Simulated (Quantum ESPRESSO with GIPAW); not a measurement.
# CHO₂: what parts the ¹⁷O shieldings of O(1) and O(2)

CHO₂ (space group P2₁/c, No. 14). Shieldings were computed by the GIPAW method with PBEsol in Quantum ESPRESSO, after the atoms had been relaxed in the given cell. The method adds up four parts: the currents of the core electrons, of the valence electrons as smooth waves, and two corrections for what these waves miss close to the nucleus, one diamagnetic and one paramagnetic.

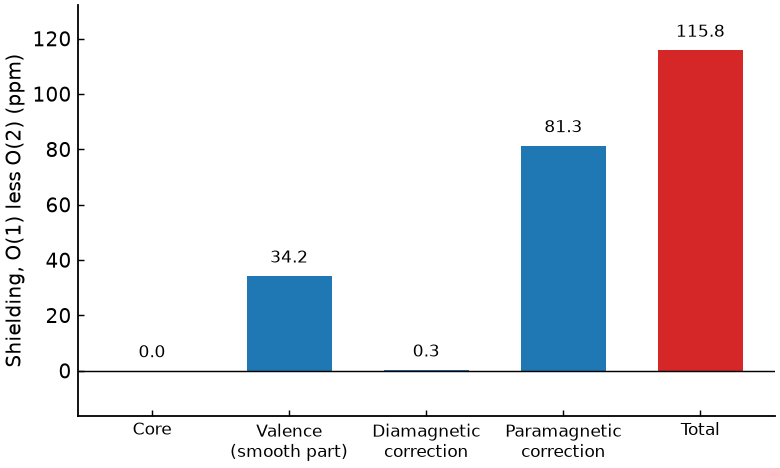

| site | neighbours | core | valence | diamagnetic corr. | paramagnetic corr. | shielding (ppm) |
| --- | --- | --- | --- | --- | --- | --- |
| O(2) | one C at 1.23 Å | 270.5 | −20.5 | 17.5 | −326.0 | −58.5 |
| O(1) | the oxygen of a hydroxyl group | 270.5 | 13.7 | 17.8 | −244.7 | 57.3 |

O(1) is shielded by 115.8 ppm more than O(2). Most of this, 81.3 ppm, comes from the paramagnetic correction. The core, though it shields strongly, is taken from the free atom and drops out of the difference. Paramagnetic currents need empty states that the field can mix in, so they answer to bonding far more than diamagnetic ones do.

Measured cost of this study's runs, whether or not they are used above (PBEsol, HCO2, 16 atoms, k-mesh 5×4×5, cutoff 55 Ry), all on 4 MPI ranks of Arm Neoverse V2, shared host:

| program | run | wall time |
| --- | --- | --- |
| Quantum ESPRESSO's pw.x | SCF | 3.7 min |
| Quantum ESPRESSO's gipaw.x | NMR shieldings | 21 min |

Each time is that of one step. Some steps read the files of earlier runs, which need not all be listed here.

[This study's Quantum ESPRESSO runs used a patched development version (8.0dev).]
